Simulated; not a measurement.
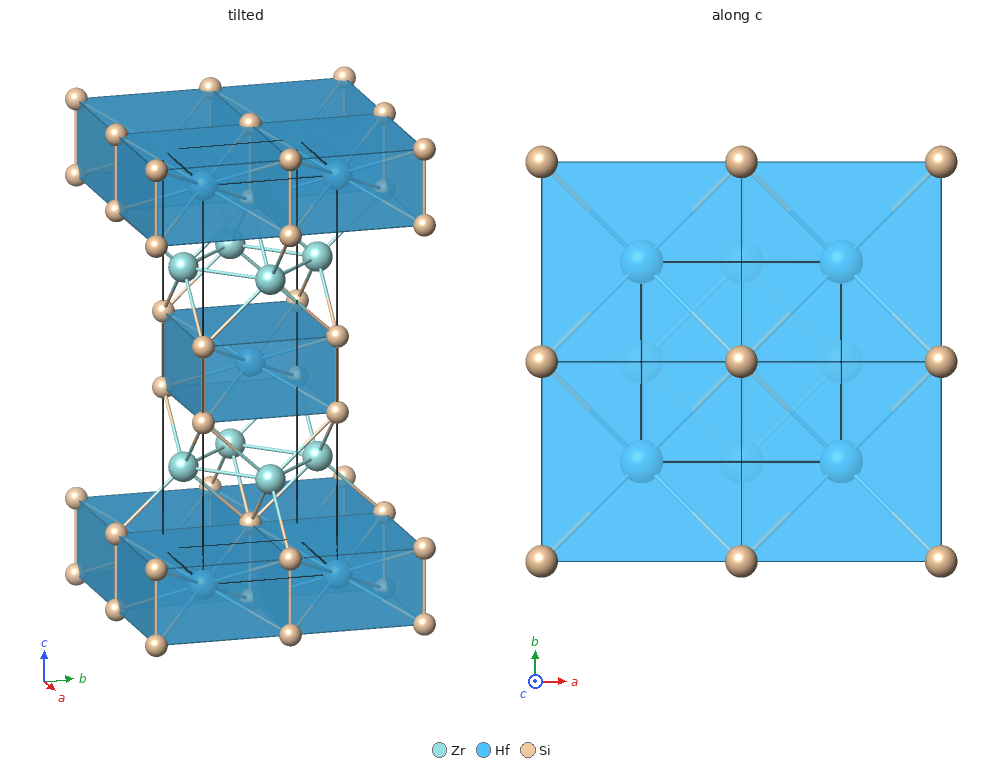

The structure above is drawn in polyhedral style and viewed slightly off an axis and along the c axis. Atoms at the boundary of the conventional unit cell (the box) are drawn once for each face, edge or corner they touch. A few atoms beyond the faces are included. Cell: a = 4.03 Å, b = 4.03 Å, c = 11.93 Å, α = 90.00°, β = 90.00°, γ = 90.00°.

The cell started as a structure type filled with these elements by a generator (whether the compound takes this form wasn't checked). Earlier steps of the study, as a rule a relaxation of our own, may have changed the cell and positions, so they can lie some per cent off the listed ones. It was run through an electronic-structure code as a DFT input.

**Describe the crystal.**

The stoichiometry is HfZr2Si2. Space group: I4/mmm (No. 139). Lattice: body-centred tetragonal. The arrangement is known as ThCr₂Si₂ type. Counting shared atoms by their share gives 2 Hf, 4 Zr, 4 Si, or 10 atoms. Zr bonds to four Zr and four Si (about 2.8 Å to Zr, 2.7 Å to Si). The neighbours of Hf are eight Si at about 3.1 Å. Around each Si lie four Zr, four Hf and one Si (about 2.7 Å to Zr, 3.1 Å to Hf, 2.3 Å to Si). Not all metal-metal contacts are counted. The bonds build a three-dimensional framework.

Method used: unnamed code, DFT PBE, scalar-relativistic, plane waves, PAW. It ran with a cutoff energy of 420 eV, k-points about 0.16 Å⁻¹ apart, Gaussian smearing of 0.1 eV, no spin polarisation.

**Does it come out as a metal, or with a gap?**

A metal: bands cross the Fermi level.

**State the Bader charges by element.**

Hf +1.31 e; Zr +0.78 e; Si -1.43 e.

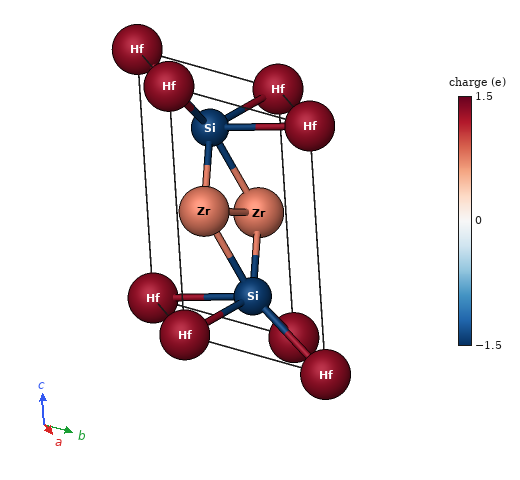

The atoms coloured by those charges. The run's cell of 5 atoms is drawn in a reduced setting, so axes and origin can differ from the first picture.

**Does the calculation find this structure at rest?**

Yes. All forces vanish to within 0.01 eV/Å. The pressure is 0.0 GPa, close to zero.

Timing: the PBE single point behind this (5 atoms in its input) took 5.2 min of wall time on one thread of Intel Xeon at 2.5 GHz (Skylake/Cascade Lake), with a peak memory of 1.2 GiB. Command: `dft run input.yaml --threads 1 --pin off --max-ram 2560MiB --backend cpu --events-out ev --progress --plain --runs-dir out`. The host was shared, and the program was a development build.
